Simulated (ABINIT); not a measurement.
# CsNbN2 (Fd-3m): G0W0 with ABINIT, start to end, part 2 of 3

Aim: the G0W0 gap of CsNbN2 (Fd-3m) on PBEsol, step by step.

ABINIT 10.8.3; PBEsol and many-body steps on it, plane waves. Known limits of the many-body steps: not at the basis limit; no spin-orbit coupling; coarse k mesh.

So far. Step 2 (Ground state): The gap is indirect, with the least direct gap 0.013 eV higher.

## 3. Bands along the symmetry lines

Level of this step: DFT, PBEsol, plane waves, norm-conserving pseudopotentials (ABINIT).

Levels along a band path, at the cheap level, show where the edges lie and whether the meshes to come will hold them.

run.abi

```
acell 3*1.0 Angstrom
rprim 
  -0.000000000000 4.481159291200 4.481159291200
  4.481159291200 -0.000000000000 4.481159291200
  4.481159291200 4.481159291200 -0.000000000000
ntypat 3
znucl 55 41 7
natom 8
typat 1 1 2 2 3 3 3 3
xred 
  0.250000000000 0.250000000000 0.250000000000
  0.000000000000 -0.000000000000 0.000000000000
  0.750000000000 0.750000000000 0.750000000000
  0.500000000000 0.500000000000 0.500000000000
  0.625000000000 0.625000000000 0.625000000000
  0.125000000000 0.625000000000 0.625000000000
  0.625000000000 0.125000000000 0.625000000000
  0.625000000000 0.625000000000 0.125000000000
pp_dirpath "pseudos"
pseudos "Cs.upf, Nb.upf, N.upf"
ecut 37
iscf -2
irdden 1
kptopt 0
nkpt 26
kpt 
  0.00000000 0.00000000 0.00000000
  0.12500000 0.00000000 0.12500000
  0.25000000 0.00000000 0.25000000
  0.37500000 0.00000000 0.37500000
  0.50000000 0.00000000 0.50000000
  0.53125000 0.06250000 0.53125000
  0.56250000 0.12500000 0.56250000
  0.59375000 0.18750000 0.59375000
  0.62500000 0.25000000 0.62500000
  0.37500000 0.37500000 0.75000000
  0.28125000 0.28125000 0.56250000
  0.18750000 0.18750000 0.37500000
  0.09375000 0.09375000 0.18750000
  0.00000000 0.00000000 0.00000000
  0.12500000 0.12500000 0.12500000
  0.25000000 0.25000000 0.25000000
  0.37500000 0.37500000 0.37500000
  0.50000000 0.50000000 0.50000000
  0.50000000 0.43750000 0.56250000
  0.50000000 0.37500000 0.62500000
  0.50000000 0.31250000 0.68750000
  0.50000000 0.25000000 0.75000000
  0.50000000 0.18750000 0.68750000
  0.50000000 0.12500000 0.62500000
  0.50000000 0.06250000 0.56250000
  0.50000000 0.00000000 0.50000000
istwfk *1
nband 39
nbdbuf 2
tolwfr 1e-08
nstep 40
prtwf 0
prtvol 0
indata_prefix "in"
outdata_prefix "out"
tmpdata_prefix "tmp"
```

Launch:

```sh
$ OMP_NUM_THREADS=1 mpirun -n 4 abinit run.abi > log
```

Numbers of over 12 decimals in the logs are rounded to 6 here.

What it wrote:

```text
.Version 10.8.3 of ABINIT. v10.8.2 released Aug 2026.

 Symmetries : space group Fd -3 m (#227); Bravais cF (face-center cubic)
[... echo of the input left out ...]
== DATASET  1 ==================================================================
-   mpi_nproc: 4, omp_nthreads: 1 (-1 if OMP is not activated)

--- !DatasetInfo
iteration_state: {dtset: 1, }
dimensions: {natom: 8, nkpt: 26, mband: 39, nsppol: 1, nspinor: 1, nspden: 1, mpw: 13116, }
cutoff_energies: {ecut:  37.0, pawecutdg:  -1.0, }
electrons: {nelect:   6.40000000E+01, charge:   0.00000000E+00, occopt:   1.00000000E+00, tsmear:   1.00000000E-02, }

 Real(R)+Recip(G) space primitive vectors, cartesian coordinates (Bohr,Bohr^-1):
 R(1)=  0.0000000  8.4681638  8.4681638  G(1)= -0.0590447  0.0590447  0.0590447
 R(2)=  8.4681638  0.0000000  8.4681638  G(2)=  0.0590447 -0.0590447  0.0590447
 R(3)=  8.4681638  8.4681638  0.0000000  G(3)=  0.0590447  0.0590447 -0.0590447
 Unit cell volume ucvol=  1.2145006E+03 bohr^3
 Angles (23,13,12)=  6.00000000E+01  6.00000000E+01  6.00000000E+01 degrees

 getcut: wavevector=  0.0000  0.0000  0.0000  ngfft=  72  72  72
         ecut(hartree)=     37.000   => boxcut(ratio)=   2.19565

--- Pseudopotential description ------------------------------------------------
- Cs Generated using ONCVPSP code by D. R. Hamann
- 55.00000   9.00000  180301                  znucl, zion, pspdat
12 -116133 3 -1 2384                          pspcod,pspxc,lmax,lloc,mmax
     nproj     2     2     2     2
  pspatm : epsatm=   22.12462466
         --- l  ekb(1:nproj) -->
             0    6.214110    0.767882
             1    6.311966    0.793598
             2    3.769790    0.913105
[...]
pspatm: atomic psp has been read  and splines computed

- Nb Generated using ONCVPSP code by D. R. Hamann
- 41.00000  13.00000  180301                  znucl, zion, pspdat
12 -116133 2 -1 1660                          pspcod,pspxc,lmax,lloc,mmax
     nproj     2     2     2     0
  pspatm : epsatm=   15.66753918
         --- l  ekb(1:nproj) -->
[...]
pspatm: atomic psp has been read  and splines computed

- N Generated using ONCVPSP code by D. R. Hamann
-  7.00000   5.00000  180301                  znucl, zion, pspdat
12 -116133 1 -1 1058                          pspcod,pspxc,lmax,lloc,mmax
     nproj     2     2     0     0
  pspatm : epsatm=    5.26508482
         --- l  ekb(1:nproj) -->
[...]
pspatm: atomic psp has been read  and splines computed

--------------------------------------------------------------------------------

================================================================================
 prteigrs : about to open file out_EIG
 Non-SCF case, kpt    1 (  0.00000  0.00000  0.00000), residuals and eigenvalues=
  8.02E-09  7.09E-09  5.10E-09  6.65E-09  7.15E-09  6.48E-09  6.55E-09  7.84E-09
[...]
--- !ResultsGS
iteration_state: {dtset: 1, }
comment   : Summary of ground state results
lattice_vectors:
- [ -0.0000000,   8.4681638,   8.4681638, ]
- [  8.4681638,  -0.0000000,   8.4681638, ]
- [  8.4681638,   8.4681638,  -0.0000000, ]
lattice_lengths: [  11.97579,   11.97579,   11.97579, ]
lattice_angles: [ 60.000,  60.000,  60.000, ] # degrees, (23, 13, 12)
lattice_volume:   1.2145006E+03
convergence: {deltae:  0.000E+00, res2:  0.000E+00, residm:  9.998E-09, diffor:  0.000E+00, }
etotal    :  -2.12841766E+02
entropy   :   0.00000000E+00
fermie    :   1.83061539E-01
cartesian_stress_tensor: null
pressure_GPa: null
xred      :
- [  2.5000E-01,   2.5000E-01,   2.5000E-01, Cs]
- [  0.0000E+00,   0.0000E+00,   0.0000E+00, Cs]
- [  7.5000E-01,   7.5000E-01,   7.5000E-01, Nb]
- [  5.0000E-01,   5.0000E-01,   5.0000E-01, Nb]
- [  6.2500E-01,   6.2500E-01,   6.2500E-01,  N]
- [  1.2500E-01,   6.2500E-01,   6.2500E-01,  N]
- [  6.2500E-01,   1.2500E-01,   6.2500E-01,  N]
- [  6.2500E-01,   6.2500E-01,   1.2500E-01,  N]
cartesian_forces: null
force_length_stats: {min: null, max: null, mean: null, }

 Integrated electronic density in atomic spheres:
 ------------------------------------------------
 Atom  Sphere_radius  Integrated_density
[...]
================================================================================

 ----iterations are completed or convergence reached----

 Mean square residual over all n,k,spin=   69.612E-10; max=  99.980E-10
 reduced coordinates (array xred) for    8 atoms
[...]
0.625000000000      0.125000000000      0.625000000000
       0.625000000000      0.625000000000      0.125000000000

 cartesian coordinates (angstrom) at end:
    1      2.240580     2.240580     2.240580
    2      0.000000     0.000000     0.000000
    3      6.721739     6.721739     6.721739
[...]
7      3.360869     5.601449     3.360869
    8      3.360869     3.360869     5.601449
 length scales=  1.889726125908  1.889726125908  1.889726125908 bohr
              =  1.000000000000  1.000000000000  1.000000000000 angstroms
 prteigrs : about to open file out_EIG
 Eigenvalues (hartree) for nkpt=  26  k points:
 kpt#   1, nband= 39, wtk=  1.00000, kpt=  0.0000  0.0000  0.0000 (reduced coord)
[...]
kpt#   2, nband= 39, wtk=  1.00000, kpt=  0.1250  0.0000  0.1250 (reduced coord)
[...]
kpt#   3, nband= 39, wtk=  1.00000, kpt=  0.2500  0.0000  0.2500 (reduced coord)
[...]
kpt#  25, nband= 39, wtk=  1.00000, kpt=  0.5000  0.0625  0.5625 (reduced coord)
[...]
0.28513    0.28513    0.33113    0.33113    0.33811    0.33813    0.34711
 kpt#  26, nband= 39, wtk=  1.00000, kpt=  0.5000  0.0000  0.5000 (reduced coord)
[...]
-0.13034   -0.13034   -0.11369   -0.11369    0.05602    0.05602    0.06436    0.06436
   0.09099    0.09099    0.09579    0.09579    0.11695    0.11695    0.16541    0.16541
   0.28358    0.28358    0.33206    0.33206    0.33719    0.33719    0.34822

== END DATASET(S) ==============================================================
================================================================================

 -outvars: echo values of variables after computation  --------
            nband          39
             nkpt          26
          spgroup         227
 [... the other variables as echoed above ...]

 Calculation completed.
```

Run time: 3.2 min. Hardware: 4 MPI ranks of Arm Neoverse V1, shared host; peak memory 0.61 GiB.

This step gave:

- gap: 1.589 eV
- k of the valence top: 0.5, 0.5, 0.5
- k of the conduction bottom: 0, 0, 0
- least direct gap: 1.602 eV

The gap is 1.589 eV, as in the run before at this level.

Electronic bands along the path, in eV, zero at the top of the highest filled band:

```
    point  band 29  band 30  band 31  band 32  band 33  band 34  band 35  band 36
        Γ    -1.21    -0.01    -0.01    -0.01     1.59     1.59     2.46     2.46
        X    -1.80    -1.80    -0.48    -0.48     2.74     2.74     4.05     4.05
        U    -1.56    -1.53    -0.96    -0.47     2.58     3.39     3.90     3.92
jump to K    -1.56    -1.53    -0.96    -0.47     2.58     3.39     3.90     3.92
        Γ    -1.21    -0.01    -0.01    -0.01     1.59     1.59     2.46     2.46
        L    -1.95    -0.89    -0.89     0.00     2.08     2.08     3.56     4.27
        W    -1.50    -1.50    -0.79    -0.79     3.08     3.08     3.88     3.88
        X    -1.80    -1.80    -0.48    -0.48     2.74     2.74     4.05     4.05
```

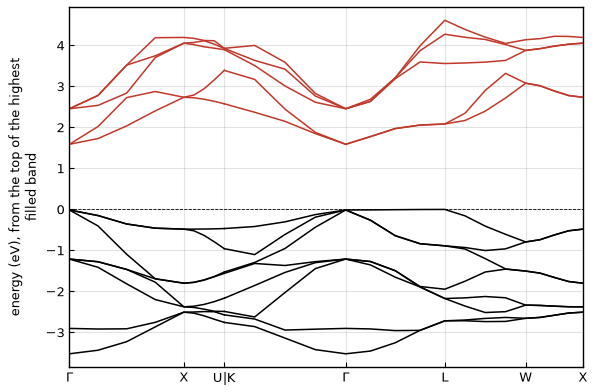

Electronic bands along the path; lines of filled and empty bands in two colours.

## 4. Empty states on the mesh, 2×2×2 mesh, 275 bands

The sums over transitions need many empty states on a uniform mesh; this step solves for them.

run.abi

```
acell 3*1.0 Angstrom
rprim 
  -0.000000000000 4.481159291200 4.481159291200
  4.481159291200 -0.000000000000 4.481159291200
  4.481159291200 4.481159291200 -0.000000000000
ntypat 3
znucl 55 41 7
natom 8
typat 1 1 2 2 3 3 3 3
xred 
  0.250000000000 0.250000000000 0.250000000000
  0.000000000000 -0.000000000000 0.000000000000
  0.750000000000 0.750000000000 0.750000000000
  0.500000000000 0.500000000000 0.500000000000
  0.625000000000 0.625000000000 0.625000000000
  0.125000000000 0.625000000000 0.625000000000
  0.625000000000 0.125000000000 0.625000000000
  0.625000000000 0.625000000000 0.125000000000
pp_dirpath "pseudos"
pseudos "Cs.upf, Nb.upf, N.upf"
ecut 37
ngkpt 2 2 2
nshiftk 1
shiftk 0 0 0
kptopt 1
chksymbreak 0
iscf -2
irdden 1
istwfk *1
nband 275
nbdbuf 24
tolwfr 1e-09
nstep 60
prtvol 0
indata_prefix "in"
outdata_prefix "out"
tmpdata_prefix "tmp"
```

Launch:

```sh
$ OMP_NUM_THREADS=1 mpirun -n 3 abinit run.abi > log
```

What it wrote:

```text
.Version 10.8.3 of ABINIT. v10.8.2 released Aug 2026.

 Symmetries : space group Fd -3 m (#227); Bravais cF (face-center cubic)
[... echo of the input left out ...]
== DATASET  1 ==================================================================
-   mpi_nproc: 3, omp_nthreads: 1 (-1 if OMP is not activated)

--- !DatasetInfo
iteration_state: {dtset: 1, }
dimensions: {natom: 8, nkpt: 3, mband: 275, nsppol: 1, nspinor: 1, nspden: 1, mpw: 13107, }
cutoff_energies: {ecut:  37.0, pawecutdg:  -1.0, }
electrons: {nelect:   6.40000000E+01, charge:   0.00000000E+00, occopt:   1.00000000E+00, tsmear:   1.00000000E-02, }

 Real(R)+Recip(G) space primitive vectors, cartesian coordinates (Bohr,Bohr^-1):
 R(1)=  0.0000000  8.4681638  8.4681638  G(1)= -0.0590447  0.0590447  0.0590447
 R(2)=  8.4681638  0.0000000  8.4681638  G(2)=  0.0590447 -0.0590447  0.0590447
 R(3)=  8.4681638  8.4681638  0.0000000  G(3)=  0.0590447  0.0590447 -0.0590447
 Unit cell volume ucvol=  1.2145006E+03 bohr^3
 Angles (23,13,12)=  6.00000000E+01  6.00000000E+01  6.00000000E+01 degrees

 getcut: wavevector=  0.0000  0.0000  0.0000  ngfft=  72  72  72
         ecut(hartree)=     37.000   => boxcut(ratio)=   2.19565

--- Pseudopotential description ------------------------------------------------
- Cs Generated using ONCVPSP code by D. R. Hamann
- 55.00000   9.00000  180301                  znucl, zion, pspdat
12 -116133 3 -1 2384                          pspcod,pspxc,lmax,lloc,mmax
     nproj     2     2     2     2
  pspatm : epsatm=   22.12462466
         --- l  ekb(1:nproj) -->
             0    6.214110    0.767882
             1    6.311966    0.793598
             2    3.769790    0.913105
[...]
pspatm: atomic psp has been read  and splines computed

- Nb Generated using ONCVPSP code by D. R. Hamann
- 41.00000  13.00000  180301                  znucl, zion, pspdat
12 -116133 2 -1 1660                          pspcod,pspxc,lmax,lloc,mmax
     nproj     2     2     2     0
  pspatm : epsatm=   15.66753918
         --- l  ekb(1:nproj) -->
[...]
pspatm: atomic psp has been read  and splines computed

- N Generated using ONCVPSP code by D. R. Hamann
-  7.00000   5.00000  180301                  znucl, zion, pspdat
12 -116133 1 -1 1058                          pspcod,pspxc,lmax,lloc,mmax
     nproj     2     2     0     0
  pspatm : epsatm=    5.26508482
         --- l  ekb(1:nproj) -->
[...]
pspatm: atomic psp has been read  and splines computed

--------------------------------------------------------------------------------

================================================================================
 prteigrs : about to open file out_EIG
 Non-SCF case, kpt    1 (  0.00000  0.00000  0.00000), residuals and eigenvalues=
  5.22E-10  6.15E-10  2.46E-10  2.63E-10  4.34E-10  1.69E-10  2.44E-10  8.47E-10
[...]
2.22E-10  2.24E-10  2.28E-10  2.75E-10  3.27E-10  3.65E-10  5.45E-10  1.78E-10
[...]
-1.8081E+00 -1.8080E+00 -9.3781E-01 -9.3781E-01 -9.3781E-01 -9.3528E-01
 -9.3528E-01 -9.3528E-01 -6.1977E-01 -6.1032E-01 -2.8203E-01 -2.5294E-01
 -2.5294E-01 -2.5294E-01 -1.4169E-01 -1.4169E-01 -1.4169E-01 -1.2250E-01
[...]
2.3006E+00  2.3006E+00  2.3134E+00  2.3134E+00  2.3315E+00  2.3315E+00
  2.3315E+00  2.3730E+00  2.3733E+00  2.3742E+00  2.3764E+00  2.3768E+00
  2.3780E+00  2.3818E+00  2.3820E+00  2.3828E+00  2.3835E+00
 prteigrs : prtvol=0 or 1, do not print more k-points.

--- !ResultsGS
iteration_state: {dtset: 1, }
comment   : Summary of ground state results
lattice_vectors:
- [ -0.0000000,   8.4681638,   8.4681638, ]
- [  8.4681638,  -0.0000000,   8.4681638, ]
- [  8.4681638,   8.4681638,  -0.0000000, ]
lattice_lengths: [  11.97579,   11.97579,   11.97579, ]
lattice_angles: [ 60.000,  60.000,  60.000, ] # degrees, (23, 13, 12)
lattice_volume:   1.2145006E+03
convergence: {deltae:  0.000E+00, res2:  0.000E+00, residm:  9.899E-10, diffor:  0.000E+00, }
etotal    :  -2.12841766E+02
entropy   :   0.00000000E+00
fermie    :   1.83061539E-01
cartesian_stress_tensor: null
pressure_GPa: null
xred      :
- [  2.5000E-01,   2.5000E-01,   2.5000E-01, Cs]
- [  0.0000E+00,   0.0000E+00,   0.0000E+00, Cs]
- [  7.5000E-01,   7.5000E-01,   7.5000E-01, Nb]
- [  5.0000E-01,   5.0000E-01,   5.0000E-01, Nb]
- [  6.2500E-01,   6.2500E-01,   6.2500E-01,  N]
- [  1.2500E-01,   6.2500E-01,   6.2500E-01,  N]
- [  6.2500E-01,   1.2500E-01,   6.2500E-01,  N]
- [  6.2500E-01,   6.2500E-01,   1.2500E-01,  N]
cartesian_forces: null
force_length_stats: {min: null, max: null, mean: null, }

 Integrated electronic density in atomic spheres:
 ------------------------------------------------
 Atom  Sphere_radius  Integrated_density
[...]
================================================================================

 ----iterations are completed or convergence reached----

 Mean square residual over all n,k,spin=   45.281E-11; max=  98.985E-11
 reduced coordinates (array xred) for    8 atoms
[...]
0.625000000000      0.625000000000      0.125000000000

 cartesian coordinates (angstrom) at end:
    1      2.240580     2.240580     2.240580
    2      0.000000     0.000000     0.000000
    3      6.721739     6.721739     6.721739
[...]
7      3.360869     5.601449     3.360869
    8      3.360869     3.360869     5.601449
 length scales=  1.889726125908  1.889726125908  1.889726125908 bohr
              =  1.000000000000  1.000000000000  1.000000000000 angstroms
 prteigrs : about to open file out_EIG
 Eigenvalues (hartree) for nkpt=   3  k points:
 kpt#   1, nband=275, wtk=  0.12500, kpt=  0.0000  0.0000  0.0000 (reduced coord)
[...]
2.29059    2.30064    2.30064    2.30064    2.31342    2.31342    2.33146    2.33146
   2.33147    2.37296    2.37326    2.37416    2.37641    2.37678    2.37803    2.38176
   2.38199    2.38279    2.38352
 prteigrs : prtvol=0 or 1, do not print more k-points.

== END DATASET(S) ==============================================================
================================================================================

 -outvars: echo values of variables after computation  --------
            nband         275
             nkpt           3
          spgroup         227
 [... the other variables as echoed above ...]

 Calculation completed.
```

It took 4.4 min on 3 MPI ranks; peak memory 0.52 GiB.

Numbers from this step:

```
gap                                                           : 1.589 eV
k of the valence top                                          : 0.5, 0, 0
k of the conduction bottom                                    : 0, 0, 0
least direct gap                                              : 1.602 eV
k points computed                                             : 3
lowest point of the top converged band, above the valence top : 55.3820 eV
```

On this mesh the gap is 1.589 eV.

## 5. Screening, 2×2×2 mesh, 251 bands, screening to 130.6 eV

The RPA dielectric matrix is built and inverted for each q.

This step: RPA screening on PBEsol, plane waves, norm-conserving pseudopotentials.

Edit run.abi of step 4 so:

```diff
@@ -26,10 +26,11 @@
 chksymbreak 0
-iscf -2
-irdden 1
 istwfk *1
-nband 275
-nbdbuf 24
-tolwfr 1e-09
-nstep 60
-prtvol 0
+occopt 1
+irdwfk 1
+optdriver 3
+nband 251
+ecuteps 4.8
+inclvkb 2
+awtr 1
+symchi 1
 indata_prefix "in"
```

Launch:

```sh
$ OMP_NUM_THREADS=1 mpirun -n 4 abinit run.abi > log
```

What it wrote:

```text
.Version 10.8.3 of ABINIT. v10.8.2 released Aug 2026.

 Symmetries : space group Fd -3 m (#227); Bravais cF (face-center cubic)
[... echo of the input left out ...]
== DATASET  1 ==================================================================
-   mpi_nproc: 4, omp_nthreads: 1 (-1 if OMP is not activated)

--- !DatasetInfo
iteration_state: {dtset: 1, }
dimensions: {natom: 8, nkpt: 3, mband: 251, nsppol: 1, nspinor: 1, nspden: 1, mpw: 13107, }
cutoff_energies: {ecut:  37.0, pawecutdg:  -1.0, }
electrons: {nelect:   6.40000000E+01, charge:   0.00000000E+00, occopt:   1.00000000E+00, tsmear:   1.00000000E-02, }

 SCREENING: Calculation of the susceptibility and dielectric matrices

 Based on a program developped by R.W. Godby, V. Olevano, G. Onida, and L. Reining.
 Incorporated in ABINIT by V. Olevano, G.-M. Rignanese, and M. Torrent.
.Using double precision arithmetic ; gwpc =  8

[... cell and pseudopotentials left out ...]
--------------------------------------------------------------------------------

 ==== K-mesh for the wavefunctions ====
 Number of points in the irreducible wedge :     3
[... list of points left out ...]
 Together with 48 symmetry operations and time-reversal symmetry
 yields     8 points in the full Brillouin Zone.

 ==== Q-mesh for the screening function ====
 Number of points in the irreducible wedge :     3
[... list of points left out ...]
 Together with 48 symmetry operations and time-reversal symmetry
 yields     8 points in the full Brillouin Zone.

 setmesh: FFT mesh size selected  =    48x   48x   48
          total number of points  =       110592

 vcoul_init : cutoff-mode = AUXILIARY_FUNCTION
 q-points for optical limit:   1
     1)      0.000010    0.000020    0.000030

- screening: taking advantage of time-reversal symmetry
- Maximum band index for partially occupied states nbvw = 32
- Remaining bands to be divided among processors   nbcw = 219
- Number of bands treated by each node ~54

 Number of electrons calculated from density =   64.0000; Expected =   64.0000
 average of density, n =  0.052697
 r_s =    1.6547
 omega_plasma =   22.1435 [eV]

 calculating chi0 at frequencies [eV] :
  1    0.000000E+00    0.000000E+00
  2    0.000000E+00    2.214352E+01

--------------------------------------------------------------------------------
  q-point number  1        q = ( 0.000000, 0.000000, 0.000000) [r.l.u.]
--------------------------------------------------------------------------------
[... chi0 elements left out ...]
 For q-point:  0.000010 0.000020 0.000030
  dielectric constant =  13.5244
  dielectric constant without local fields =  14.7400

  Average fulfillment of the sum rule on Im[epsilon] for q-point    1 :     74.37  [%]
[... wings left out ...]
  q-point number  2        q = ( 0.500000, 0.000000, 0.000000) [r.l.u.]
--------------------------------------------------------------------------------
[... chi0 elements left out ...]
  Average fulfillment of the sum rule on Im[epsilon] for q-point    2 :     79.30  [%]

 [... 1 further q-points ...]
```

The job ended after 2.2 min (4 MPI ranks; peak memory 3.3 GiB).

Numbers from this step:

| Item | Value |
| --- | --- |
| ε∞ with local fields, on this mesh, along the program's q direction | 13.52 |
| the same without local fields | 14.74 |
| plasma frequency | 22.14 eV |
| plane waves in the screening matrix | 609 |

Local fields lower ε∞ by 8 %. On a Γ-centred mesh this coarse the value itself is usually too large, while a short band sum pulls it down.

[end of part 2 of 3]

[Paths, hosts, dates, memory and timing lines, banners, echoed tables and standing remarks are left out of the program output.]

[Logs are printed without paths, hosts, clocks, repeated set-up lines and the standing remarks that a program may print on its own settings, such as how far it seeks lower states.]

[Runs of the session that timed out or met a known fault of the program may be left out.]

[Hosts, paths, dates, database ids (printed as entryN), source tags and the programs' standing remarks are cut or masked in the printed files.]

[G0W0 gaps are taken among the corrected bands and points alone; a level outside them can change the order at an edge.]

[Where the unnamed code stands beside ABINIT at settings called matched, ABINIT's density can come from a denser mesh and the files from another edition; pairs whose starting gaps differed by over 0.03 eV were left out, so agreement reads better than it is.]
